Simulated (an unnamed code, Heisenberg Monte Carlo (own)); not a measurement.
# Two sublattices by hand: the ordering temperature of Ni4N

Ni4N holds two kinds of magnetic site. Work out the mean-field ordering temperature by hand from the computed couplings, and check the program's value.

Calculated with the unnamed code; PBEsol; plane-wave spin-polarised DFT, collinear, PAW, exchange couplings from one run's states; PAW set soft_1.

In doubt: couplings from runs with rigid moments are approximate, which bears on exchange couplings and what follows from them.

### 1. Starting point

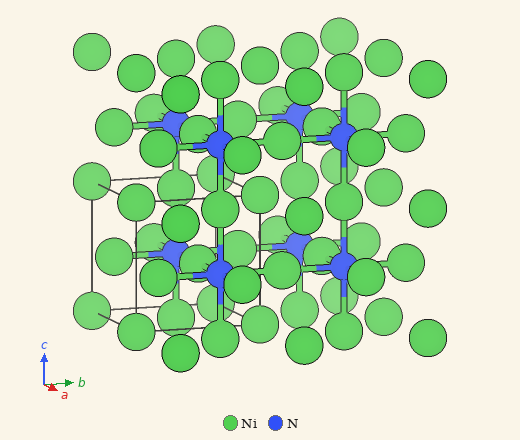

The starting structure, seen slightly off an axis (nickel green, nitrogen blue). 2×2×2 cells are drawn. Some periodic images of atoms are drawn too.

### 2. The couplings

input.yaml reads:

```yaml
crystal:
  lattice:
    - [3.715139, 0.0, 0.0]
    - [0.0, 3.715139, 0.0]
    - [0.0, 0.0, 3.715139]
  atoms:
    - { symbol: Ni, position: [0.0, 0.0, 0.0], spin: 0.7 }
    - { symbol: Ni, position: [0.5, 0.5, 0.0], spin: 0.2 }
    - { symbol: Ni, position: [0.5, 0.0, 0.5], spin: 0.2 }
    - { symbol: Ni, position: [0.0, 0.5, 0.5], spin: 0.2 }
    - { symbol: "N", position: [0.5, 0.5, 0.5] }
magnetization:
  spin_polarized: true
kpoints:
  mp_grid: { grid: [10, 10, 10] }
  band_path:
    path:
      - [0.0, 0.0, 0.0]
      - [0.0, 0.5, 0.0]
      - [0.5, 0.5, 0.0]
      - [0.0, 0.0, 0.0]
      - [0.5, 0.5, 0.5]
      - [0.0, 0.5, 0.0]
      - [0.5, 0.5, 0.5]
    npoints: 11
hamiltonian:
  xc: pbesol
  pseudopotentials: { kind: paw, paw: { folder: soft_1 }, xc_functional: pbe }
scf:
  occupations: { method: fermi_dirac, width: 0.1 }
  lower_state_search: "off"
output:
  write_bands: true
  eigenstates:
    nscf_kmesh: { grid: [10, 10, 10] }
    top_band: c78
    exchange_couplings: { magnetic: [{ species: Ni }] }
checkpoint:
  read: ground.run
```

On the command line:

```console
$ dft run input.yaml --threads 4 --pin off --max-ram 8192MiB --backend cpu --events-out ev --progress --plain --runs-dir out
```

Numbers of over 12 decimals in the logs are rounded to 6 here.

What it wrote:

```text
[...]
k-point 0 ↑: bands = [... 35 lower, 15.8024, 15.9440, 16.1781, 16.1781, 16.1781, 18.3131, 21.4475, 21.4475, ... 4 higher]
  k-point 1 ↑: bands = [... 35 lower, 15.7876, 15.9094, 16.0872, 16.0872, 16.1781, 18.3954, 20.8428, 21.5763, ... 4 higher]
  k-point 2 ↑: bands = [... 35 lower, 15.7244, 15.8340, 15.8517, 15.8517, 16.1783, 18.6103, 19.9694, 21.9116, ... 4 higher]
  k-point 55 ↓: bands = [... 35 lower, 16.0831, 16.0831, 16.0831, 16.5470, 16.5470, 18.2498, 18.2498, 18.2498, ... 4 higher]
[key lines of the parts left out:]
SCF converged after 2 iterations
Magnetization: 1.3671 μB (39.1836 up, 37.8164 down)
Free energy (F): -23598.263197 eV
Fermi energy:    16.423813 eV
```

Wall time 12 min (4 threads of Arm Neoverse V2, shared host); peak memory 2.6 GiB; 48 min of CPU time.

This run about the ferromagnetic state, at constrained moments, gave the couplings below, with E = −Σ J_ij e_i·e_j over ordered pairs of unit vectors. The magnetic atoms fall into two kinds: Ni(A) (Ni1) and Ni(B) (Ni2, Ni3 and Ni4). For one atom of each kind the table lists the shells whose term z × |J| reaches 5 % of the larger total from either end (a cut chosen so that the result stays within 4 % of the full sum); s is +1 for parallel and −1 for opposed moments in this state.

| from | to | distance (Å) | z | s | J (meV) | z s J (meV) |
| --- | --- | --- | --- | --- | --- | --- |
| Ni(A) | Ni(A) | 3.72 | 6 | +1 | 1.06 | 6.36 |
| Ni(A) | Ni(A) | 5.25 | 12 | +1 | 0.69 | 8.28 |
| Ni(A) | Ni(B) | 2.63 | 12 | +1 | 1.37 | 16.4 |
| Ni(A) | Ni(B) | 4.55 | 24 | +1 | -0.105 | -2.52 |
| Ni(B) | Ni(A) | 2.63 | 4 | +1 | 1.37 | 5.48 |
| Ni(B) | Ni(A) | 4.55 | 8 | +1 | -0.105 | -0.84 |
| Ni(B) | Ni(B) | 2.63 | 8 | +1 | 0.433 | 3.46 |

### 3. The molecular fields

Let m_A and m_B be the thermal means along each atom's own direction. Each pair counts twice, so an atom of kind a feels h_a = 2 Σ_b M_ab m_b, with M_ab the sum of z s J from a to the atoms of kind b. For classical unit spins m_a ≈ h_a/(3 k_BT) near the transition, so order sets in where k_BT = (2/3) λ, with λ the largest eigenvalue of M.

| M (meV) | to Ni(A) | to Ni(B) |
| --- | --- | --- |
| from Ni(A) | 14.64 | 13.92 |
| from Ni(B) | 4.640 | 3.464 |

λ = (M_AA + M_BB)/2 + √[((M_AA − M_BB)/2)² + M_AB M_BA] = 9.052 + √[(5.588)² + 64.59] = 18.8 meV, so T = 2 × 18.84 / (3 × 0.08617) = 146 K. The program, with all shells, gives 147 K.

### 4. Outcome

* largest eigenvalue of M: 18.8 meV
* mean-field temperature by hand: 146 K
* mean-field temperature of the program: 147 K

What this shows: The 2 × 2 matrix gives a mean-field temperature of 146 K, 0.89 % from the program's value. The eigenvector has m_B/m_A = 0.30: just below the transition Ni(A) carries the larger order. With fluctuations the other estimates are 110 K by Tyablikov, 89.9 K by Monte Carlo (own code), smoothed heat-capacity peak and 121 K by its susceptibility peak.

What this leaves open: On simple test lattices, Monte Carlo cells of this size put the heat-capacity peak about 5 % under the transition. In sibling runs with other settings (the kind of rotation and strain; 7 of 7 at rigid moments) the mean-field temperature, where this order stays the lowest by its couplings, runs from 72.9 to 144 K. This exercise is set only for crystals whose listed pairs give the program's mean-field value within 4 %, so that agreement is no test of the method. Temperatures are for classical spins of fixed length. Moments collapsed or turned in other starts, so a Heisenberg model is a rough guide here. The cell is a computed entry of a database, at its computed volume; whether it is the phase that this substance takes at low temperature was not checked, so the results belong to this structure alone. The program's own search for lower states was off in the run that this rests on.

[Logs and program files are shortened in this print: banners, set-up blocks, solver, clock and traceback lines can be left out without a mark of their own.]

[Logs are printed without paths, hosts, clocks, repeated set-up lines and the standing remarks that a program may print on its own settings, such as how far it seeks lower states.]

[Hosts, paths, dates, database ids (printed as entryN), source tags and the programs' standing remarks are cut or masked in the printed files.]

[Where a cell is said to come from a database of computed structures, the database is the Materials Project.]
